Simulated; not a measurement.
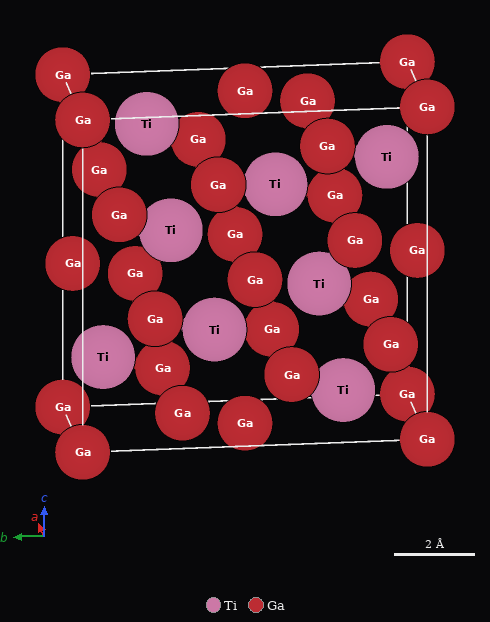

**Figure 1.** The input geometry (spheres-only view of the cell of the calculation, seen at an oblique angle). An atom can appear more than once, as a periodic image.

**Ti$_{2}$Ga$_{3}$: single-point calculation**

Ti$_{2}$Ga$_{3}$ (P4/m, 20 atoms in the cell), computed with DFT PBEsol, scalar-relativistic, plane waves, PAW, no spin polarisation.

The structure derives from an entry of the Crystallography Open Database. It belongs to a series of runs on one base structure; here: the relaxed cell repeated 2 times.

## The input
```yaml
crystal:
  lattice:
    - [0.0, 0.0, -3.9402333041]
    - [-6.2095398381, 6.2095398381, 0.0]
    - [6.2095398381, 6.2095398381, 0.0]
  atoms:
    - { symbol: Ti, position: [0.5, 0.9115594895, 0.2149668858] }
    - { symbol: Ti, position: [0.5, 0.4115594895, 0.7149668858] }
    - { symbol: Ti, position: [0.5, 0.7149668858, 0.5884405105] }
    - { symbol: Ti, position: [0.5, 0.2149668858, 0.0884405105] }
    - { symbol: Ti, position: [0.5, 0.0884405105, 0.7850331142] }
    - { symbol: Ti, position: [0.5, 0.5884405105, 0.2850331142] }
    - { symbol: Ti, position: [0.5, 0.2850331142, 0.4115594895] }
    - { symbol: Ti, position: [0.5, 0.7850331142, 0.9115594895] }
    - { symbol: Ga, position: [0.0, 0.5, 0.5] }
    - { symbol: Ga, position: [0.0, 0.0, 0.0] }
    - { symbol: Ga, position: [0.5, 0.0, 0.5] }
    - { symbol: Ga, position: [0.5, 0.5, 0.0] }
    - { symbol: Ga, position: [0.0, 0.106404273, 0.2897493952] }
    - { symbol: Ga, position: [0.0, 0.606404273, 0.7897493952] }
    - { symbol: Ga, position: [0.0, 0.7897493952, 0.393595727] }
    - { symbol: Ga, position: [0.0, 0.2897493952, 0.893595727] }
    - { symbol: Ga, position: [0.0, 0.893595727, 0.7102506048] }
    - { symbol: Ga, position: [0.0, 0.393595727, 0.2102506048] }
    - { symbol: Ga, position: [0.0, 0.2102506048, 0.606404273] }
    - { symbol: Ga, position: [0.0, 0.7102506048, 0.106404273] }
basis:
  ecutwfc: 420
kpoints:
  mp_grid: { grid: [10, 5, 5] }
hamiltonian:
  xc: pbesol
scf:
  occupations: { method: gaussian, width: 0.15 }
output:
  forces: true
  stress: true
  eigenvalues: true
  write_density: true
  write_potential: true
  elf: true
  volumetric_format: npy
```

Machine: 2 threads of AMD EPYC (Zen 3), 24 GiB of memory available, shared host.

Launch command:
```bash
dft run input.yaml --threads 2 --pin off --max-ram 5120MiB --backend cpu --events-out ev --progress --plain --runs-dir out
```

## The program's output
```
Engine: dft, x86_64-unknown-linux-gnu
Pseudopotentials: kind: paw
Pseudopotential: Ti, paw, valence charge 12, recommended cutoff 420 eV (normal), Ti.paw
Pseudopotential: Ga, paw, valence charge 13, recommended cutoff 420 eV (normal), Ga.paw
Functional definition: PBEsol
  exchange = pbesol_x
  correlation = pbesol_c
Crystal: 20 atoms, lattice volume = 303.858 Å³
Basis set: ecut = 420 eV, 5965 PW (Γ), exchange–correlation on 54×120×120 points (8 copies of the dense FFT grid, shifted against one another)
Bands: 152, of which v1, the nominal top of the filled ones, is band 126 counted from 1 (125 counted from 0)
Symmetry: 16 space group operations
Space group: P4/m (ITA 83), of the structure as read, at distance tolerance 6.7e-5 Å
k-points: 42 of 250
Non-local potential: Ti, projectors of the file, l = 0: 3, l = 1: 2, l = 2: 3, l = 3: 1
Non-local potential: Ga, projectors of the file, l = 0: 2, l = 1: 2, l = 2: 3, l = 3: 1
PAW form: soft (Blöchl's): semilocal exchange-correlation on the pseudo side does not see the compensation charge
PAW frozen core: Ti, regenerated for the run's functional, and the local potential with it (the file was generated under x = pbe(κ = 0.804, μ = 0.2195149727645171), c = pbe(β = 0.06672455060314922))
PAW frozen core: Ga, regenerated for the run's functional, and the local potential with it (the file was generated under x = pbe(κ = 0.804, μ = 0.2195149727645171), c = pbe(β = 0.06672455060314922))
PAW one-centre angular grid: Ti, 590 points (default); XC on 64 Gauss nodes
PAW one-centre angular grid: Ga, 590 points (default); XC on 64 Gauss nodes
Initial density: superposition of atomic densities (neutral atoms: chi_scale 0, normalization atom), corrected by the library's trained network
Initial wavefunctions: pseudopotential atomic-orbital guess
Functional: x = pbesol(κ = 0.804, μ = 0.12345679012345678), c = pbesol(β = 0.046)
SCF iter   1: F=—  HF=-64720.072353 eV  |F-HF|=—  |Δ(HF+E_count)|=         —  Δρ=5.69e-3  dr2=7.06e-2  ethr=1.77e-3  ⟨swp⟩=5.9  Hψ=25570  notcnv=0
preconditioner: auto → Kerker (q_TF=auto, 2.645 Å⁻¹)  [metal: Δε(μ)=0.007 eV  Ē_g=12.319 eV  σ=0.150 eV  W_gap=0.03  n_scr=94 (ndim 8)  ℏωp=29.2 eV  f_vac=0.000  D(μ)=10.85/eV (n_scr^D=78)]
SCF iter   2: F=—  HF=-64720.054883 eV  |F-HF|=—  |Δ(HF+E_count)|=   1.75e-2  Δρ=2.34e-3  dr2=1.44e-2  ethr=2.80e-5  ⟨swp⟩=2.0  Hψ=11321  notcnv=0
SCF iter   3: F=—  HF=-64720.053160 eV  |F-HF|=—  |Δ(HF+E_count)|=   1.72e-3  Δρ=9.41e-4  dr2=3.85e-3  ethr=5.72e-6  ⟨swp⟩=3.0  Hψ=11685  notcnv=0
SCF iter   4: F=—  HF=-64720.052548 eV  |F-HF|=—  |Δ(HF+E_count)|=   6.12e-4  Δρ=3.85e-4  dr2=1.12e-3  ethr=1.53e-6  ⟨swp⟩=2.0  Hψ=9215  notcnv=0
SCF iter   5: F=—  HF=-64720.052339 eV  |F-HF|=—  |Δ(HF+E_count)|=   2.09e-4  Δρ=8.16e-5  dr2=5.91e-5  ethr=4.43e-7  ⟨swp⟩=2.0  Hψ=7110  notcnv=0
SCF iter   6: F=—  HF=-64720.052353 eV  |F-HF|=—  |Δ(HF+E_count)|=   1.38e-5  Δρ=2.06e-5  dr2=2.19e-6  ethr=2.35e-8  ⟨swp⟩=2.0  Hψ=7140  notcnv=0
SCF iter   7: F=—  HF=-64720.052353 eV  |F-HF|=—  |Δ(HF+E_count)|=   2.27e-8  Δρ=1.00e-5  dr2=2.41e-7  ethr=8.71e-10  ⟨swp⟩=2.0  Hψ=9705  notcnv=0
SCF iter   8: F=—  HF=-64720.052352 eV  |F-HF|=—  |Δ(HF+E_count)|=   2.25e-7  Δρ=4.91e-6  dr2=1.03e-7  ethr=3.97e-11  ⟨swp⟩=12.9  Hψ=53012  notcnv=0
SCF iter   9: F=-64720.052352 eV  HF=-64720.052352 eV  |F-HF|=1.09e-8  |Δ(HF+E_count)|=   3.99e-8  Δρ=1.66e-6  dr2=1.30e-8  ethr=3.97e-11  ⟨swp⟩=7.0  Hψ=36617  notcnv=0
SCF 1 converged in 9 iterations: F = -64720.052352 eV  dr2 = 1.30e-8
  greatest PAW one-centre occupation: 0.999 electrons in one spin orbital (limit 2), on the Ti atom at site 7 (counted from 0), in its partial waves of l = 0
SCF converged after 9 iterations
Free energy (F): -64720.052352 eV
Harris-Foulkes:  -64720.052352 eV  (|F-HF|=1.09e-8)
Internal energy: -64719.929841 eV  (E = F + TS)
E sigma→0 (E₀):  -64719.991097 eV
Entropy (-TS):   -0.122511 eV (-6.126 meV/atom)
Fermi energy:    13.660054 eV
--- Per-component energies (eV) ---
  E_band       = -1038.088577
  E_kinetic    = 3598.460965
  E_local      = -25543.234150  (includes V_loc(G=0)·N_el)
  E_nonlocal   = 5166.435189
  E_hartree    = 11848.293905
  E_xc         = -1619.444991
  E_vxc        = -1699.837897  (∫ρ·V_xc dr)
  E_paw        = -31549.674707  (= ΣΔE_a)
  E_vpaw       = -6256.497813  (= ΣTr[D̂ρ^β])
  E_aug_tail   = -0.000499  (compensation charges beyond the density's cutoff)
  E_ewald      = -26632.236362
  E_core_change = 11.470808  (= ΣΔE_core)
  E_smearing   = -0.122511  (= −TS)
  E_closure    = -0.000000  (closes the sum)
  Σ components = -64720.052352   (vs F -64720.052352, Δ=0.00e0)
--- Forces (eV/Å), atoms counted from 1 ---
  atom   1  Ti     0.00561089     0.00252632    -0.00000000
  atom   2  Ti     0.00561089     0.00252632    -0.00000000
  atom   3  Ti    -0.00252632     0.00561089    -0.00000000
  atom   4  Ti    -0.00252632     0.00561089    -0.00000000
  atom   5  Ti    -0.00561089    -0.00252632     0.00000000
  atom   6  Ti    -0.00561089    -0.00252632     0.00000000
  atom   7  Ti     0.00252632    -0.00561089     0.00000000
  atom   8  Ti     0.00252632    -0.00561089     0.00000000
  atom   9  Ga     0.00000000    -0.00000000    -0.00000000
  atom  10  Ga     0.00000000    -0.00000000    -0.00000000
  atom  11  Ga    -0.00000000     0.00000000     0.00000000
  atom  12  Ga    -0.00000000    -0.00000000     0.00000000
  atom  13  Ga    -0.00153680     0.00089423     0.00000000
  atom  14  Ga    -0.00153680     0.00089423     0.00000000
  atom  15  Ga    -0.00089423    -0.00153680     0.00000000
  atom  16  Ga    -0.00089423    -0.00153680     0.00000000
  atom  17  Ga     0.00153680    -0.00089423    -0.00000000
  atom  18  Ga     0.00153680    -0.00089423    -0.00000000
  atom  19  Ga     0.00089423     0.00153680    -0.00000000
  atom  20  Ga     0.00089423     0.00153680    -0.00000000
  max |Σ_I F_I| component: 6.94e-18 eV/Å
--- Stress (GPa, compression-positive) ---
       -0.019020       0.000000       0.000000
       -0.000000      -0.019020       0.000000
        0.000000       0.000000       0.053215
  P = ⅓ Tr σ = 0.0051 GPa (0.051 kbar)
--- Band table (eV; the first three rows and the last of 42) ---
  k-point 0: bands = ["-42.8291", "-42.8059", "-42.8051", "-42.8051", "-42.7838", "-42.7838", "-42.7815", "-42.7623", "-19.3304", "-19.3195", "-19.2990", "-19.2952", "-19.2950", "-19.2950", "-19.2919", "-19.2785", "-19.2785", "-19.2727", "-19.2727", "-19.2707", "-19.2505", "-19.2451", "-19.2451", "-19.2181", "-19.1145", "-19.1145", "-19.1007", "-19.0697", "-19.0214", "-18.9837", "-18.9837", "-18.9416", "-1.2798", "-1.2377", "-1.1876", "-1.1876", "-1.1739", "-1.1635", "-1.1635", "-1.1589", "-1.1279", "-1.1279", "-1.1260", "-1.0982", "-1.0678", "-1.0569", "-1.0542", "-1.0451", "-1.0414", "-1.0390", "-1.0330", "-1.0330", "-1.0267", "-1.0132", "-1.0125", "-1.0125", "-1.0103", "-0.9887", "-0.9887", "-0.9618", "-0.9591", "-0.9540", "-0.9447", "-0.9433", "-0.9433", "-0.9297", "-0.9252", "-0.9252", "-0.9192", "-0.9192", "-0.9077", "-0.9035", "-0.8869", "-0.8869", "-0.8837", "-0.8652", "-0.8652", "-0.8619", "-0.8584", "-0.8540", "-0.8386", "-0.8210", "-0.8156", "-0.8061", "-0.8061", "-0.7914", "-0.7914", "-0.7666", "-0.7666", "-0.7663", "-0.7556", "-0.6541", "2.7163", "4.1403", "4.9275", "4.9275", "5.1511", "6.2363", "6.8158", "6.8158", "6.8860", "9.4030", "10.0918", "10.4638", "10.4638", "10.6519", "11.0269", "11.3232", "11.3232", "11.6934", "12.0339", "12.0368", "12.2001", "12.2073", "12.3051", "12.3051", "12.3599", "12.5295", "12.5295", "12.6768", "12.7789", "12.9983", "12.9983", "13.0136", "13.0136", "13.1553", "13.1553", "13.3295", "14.3752", "14.3752", "14.6326", "14.6541", "14.8237", "14.8237", "15.0842", "15.1864", "15.2211", "15.2875", "15.3459", "15.3459", "15.4294", "15.4322", "15.4322", "15.6306", "15.7848", "15.9264", "15.9989", "16.7487", "16.7487", "16.9042", "17.0052", "17.0332"]
  k-point 1: bands = ["-42.8279", "-42.8126", "-42.8040", "-42.7986", "-42.7895", "-42.7849", "-42.7761", "-42.7633", "-19.3293", "-19.3183", "-19.3048", "-19.3024", "-19.3017", "-19.2938", "-19.2879", "-19.2844", "-19.2787", "-19.2737", "-19.2681", "-19.2649", "-19.2515", "-19.2466", "-19.2352", "-19.2099", "-19.1193", "-19.1106", "-19.1045", "-19.0742", "-19.0164", "-18.9869", "-18.9792", "-18.9452", "-1.2704", "-1.2300", "-1.1857", "-1.1842", "-1.1762", "-1.1741", "-1.1663", "-1.1644", "-1.1522", "-1.1093", "-1.1038", "-1.0990", "-1.0797", "-1.0704", "-1.0661", "-1.0611", "-1.0468", "-1.0365", "-1.0271", "-1.0269", "-1.0177", "-1.0123", "-1.0100", "-1.0090", "-1.0001", "-0.9974", "-0.9849", "-0.9831", "-0.9703", "-0.9653", "-0.9419", "-0.9408", "-0.9408", "-0.9280", "-0.9273", "-0.9210", "-0.9123", "-0.9090", "-0.9012", "-0.8934", "-0.8885", "-0.8844", "-0.8686", "-0.8679", "-0.8656", "-0.8611", "-0.8483", "-0.8478", "-0.8423", "-0.8306", "-0.8265", "-0.8070", "-0.7932", "-0.7907", "-0.7882", "-0.7711", "-0.7689", "-0.7684", "-0.7506", "-0.6669", "2.7951", "3.8700", "4.7934", "5.0074", "5.7698", "5.8129", "6.1783", "7.3537", "7.6140", "8.8819", "9.7942", "10.1672", "10.3138", "10.5364", "11.1381", "11.6574", "11.6818", "11.7130", "11.8004", "11.9754", "12.0698", "12.1934", "12.2975", "12.3979", "12.4792", "12.4838", "12.6139", "12.6308", "12.8419", "12.9797", "13.0364", "13.0612", "13.1136", "13.1815", "13.2148", "13.4076", "14.2240", "14.3441", "14.4170", "14.6949", "14.7425", "14.9727", "14.9851", "15.2369", "15.2652", "15.2675", "15.3814", "15.4006", "15.4595", "15.4607", "15.5972", "15.6916", "15.7377", "16.0358", "16.1469", "16.5137", "16.5885", "16.8493", "16.8540", "17.0091"]
  k-point 2: bands = ["-42.8245", "-42.8191", "-42.8007", "-42.7957", "-42.7925", "-42.7878", "-42.7704", "-42.7660", "-19.3263", "-19.3188", "-19.3147", "-19.3092", "-19.3018", "-19.2948", "-19.2904", "-19.2851", "-19.2816", "-19.2768", "-19.2590", "-19.2576", "-19.2544", "-19.2507", "-19.2157", "-19.2034", "-19.1229", "-19.1145", "-19.1000", "-19.0860", "-19.0059", "-18.9950", "-18.9679", "-18.9550", "-1.2452", "-1.2157", "-1.2023", "-1.1830", "-1.1804", "-1.1761", "-1.1730", "-1.1683", "-1.1536", "-1.1319", "-1.0955", "-1.0949", "-1.0883", "-1.0846", "-1.0729", "-1.0549", "-1.0435", "-1.0283", "-1.0280", "-1.0261", "-1.0164", "-1.0115", "-1.0110", "-1.0097", "-1.0083", "-0.9997", "-0.9888", "-0.9857", "-0.9677", "-0.9596", "-0.9535", "-0.9476", "-0.9356", "-0.9351", "-0.9295", "-0.9234", "-0.9102", "-0.8938", "-0.8917", "-0.8892", "-0.8875", "-0.8781", "-0.8761", "-0.8744", "-0.8501", "-0.8464", "-0.8421", "-0.8394", "-0.8383", "-0.8365", "-0.8185", "-0.8164", "-0.7928", "-0.7825", "-0.7810", "-0.7746", "-0.7737", "-0.7730", "-0.7359", "-0.7005", "3.0289", "3.4054", "4.9629", "5.2458", "5.3199", "5.6388", "6.6965", "7.6838", "8.1987", "8.6206", "9.0582", "9.4234", "10.4438", "10.7567", "10.7568", "11.1409", "11.7699", "11.8627", "12.1591", "12.1881", "12.2094", "12.2703", "12.3936", "12.4271", "12.4429", "12.6019", "12.6946", "12.6969", "12.7942", "12.8618", "12.9679", "12.9943", "13.2396", "13.4065", "13.5095", "13.5162", "13.8578", "13.8893", "14.5479", "14.7477", "14.8289", "14.8924", "15.0421", "15.0721", "15.1185", "15.1627", "15.4176", "15.4724", "15.6272", "15.6371", "15.6678", "15.7426", "15.9608", "16.2228", "16.2760", "16.3969", "16.4818", "16.5826", "17.0535", "17.0713"]
  k-point 41: bands = ["-42.8203", "-42.8182", "-42.8043", "-42.8023", "-42.7848", "-42.7830", "-42.7693", "-42.7676", "-19.3357", "-19.3329", "-19.3306", "-19.3288", "-19.3168", "-19.3142", "-19.2958", "-19.2942", "-19.2932", "-19.2914", "-19.2771", "-19.2755", "-19.2340", "-19.2306", "-19.2157", "-19.2098", "-19.1139", "-19.1136", "-19.1029", "-19.0957", "-18.9931", "-18.9872", "-18.9716", "-18.9647", "-1.2123", "-1.2045", "-1.1591", "-1.1574", "-1.1322", "-1.1290", "-1.1273", "-1.1258", "-1.1254", "-1.1158", "-1.0956", "-1.0949", "-1.0920", "-1.0912", "-1.0652", "-1.0589", "-1.0579", "-1.0463", "-1.0275", "-1.0271", "-1.0237", "-1.0139", "-1.0124", "-1.0118", "-1.0007", "-0.9982", "-0.9941", "-0.9818", "-0.9651", "-0.9617", "-0.9454", "-0.9434", "-0.9346", "-0.9335", "-0.9290", "-0.9257", "-0.9214", "-0.9100", "-0.9016", "-0.8992", "-0.8912", "-0.8873", "-0.8746", "-0.8691", "-0.8669", "-0.8642", "-0.8545", "-0.8497", "-0.8428", "-0.8351", "-0.8191", "-0.8102", "-0.7957", "-0.7927", "-0.7913", "-0.7863", "-0.7544", "-0.7518", "-0.7407", "-0.7327", "4.9629", "5.2257", "5.3341", "5.5965", "6.4953", "6.5641", "7.4596", "7.5481", "7.6982", "7.9756", "8.7669", "8.8280", "8.9774", "9.2512", "9.9656", "10.1362", "10.4163", "10.5423", "11.2102", "11.2248", "11.3024", "11.4537", "11.5058", "11.5730", "12.0261", "12.0363", "12.0432", "12.1599", "13.0484", "13.0576", "13.6021", "13.8018", "13.8298", "13.8837", "14.2234", "14.2273", "14.4486", "14.4876", "14.6381", "14.7375", "14.8200", "14.8388", "14.8748", "14.9416", "15.1856", "15.1988", "15.3185", "15.3536", "15.4107", "15.4165", "15.4652", "15.5191", "15.6780", "15.7052", "15.7551", "15.8702", "15.9946", "16.0342", "16.1368", "16.2015"]
```

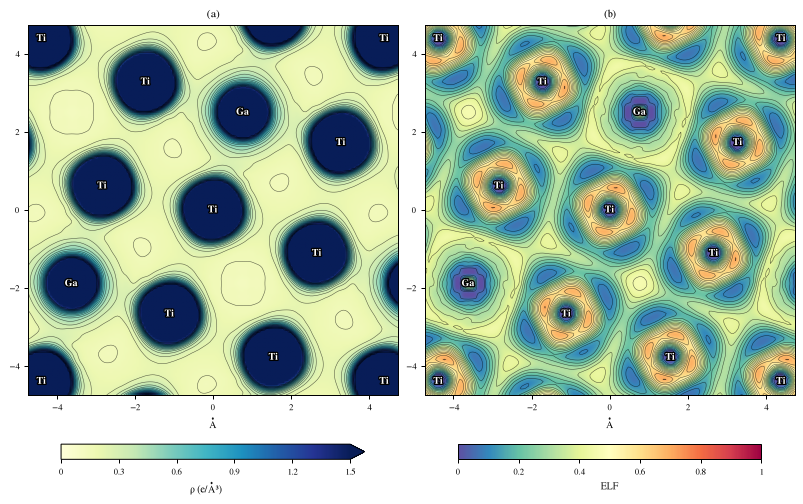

**Figure 2.** (a) valence electron density; (b) ELF on the (100) plane of the calculation cell. The section cuts through Ti and Ga sites. Ti–Ga (2.62 Å): ρ at the midpoint is about 0.28 e/Å³; the ELF is about 0.35 at the midpoint (nearly free electrons, as in a simple metal). Ti–Ti (2.89 Å): ρ is about 0.21 e/Å³ halfway; the ELF is about 0.30 at the midpoint; no localised pair between them. Away from the nuclei the density in this plane falls to 0.12 e/Å³ at its lowest. The strong features right at Ti and Ga lie inside the PAW spheres (semicore, d or f shells) and say nothing about bonding. In a PAW calculation such maps are meaningful between the atoms, not at the nuclei.

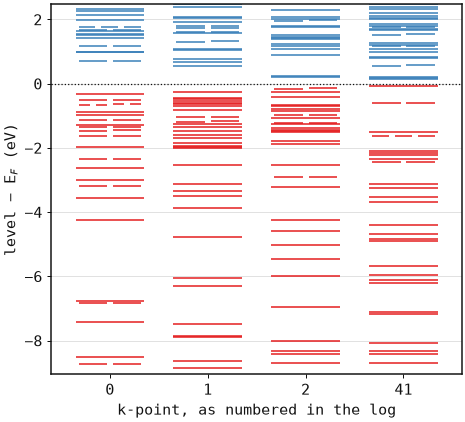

**Figure 3.** Kohn–Sham levels near the Fermi level (dotted) at the few k-points that the log prints; levels within 0.02 eV of each other stand side by side. The system is metallic on the full mesh.

## Summary

- outcome: converged
- space group (tolerance 0.01 Å): P4/m (83)
- electrons treated: 252
- free energy: −64720.0524 eV
- Fermi energy: 13.660 eV
- gap on the k-point mesh: none (metallic)
- pressure: 0.01 GPa
- largest force (length of the vector): 0.006 eV/Å
- wall time: 91 s (CPU time 3 min)
- peak memory: 1.8 GiB
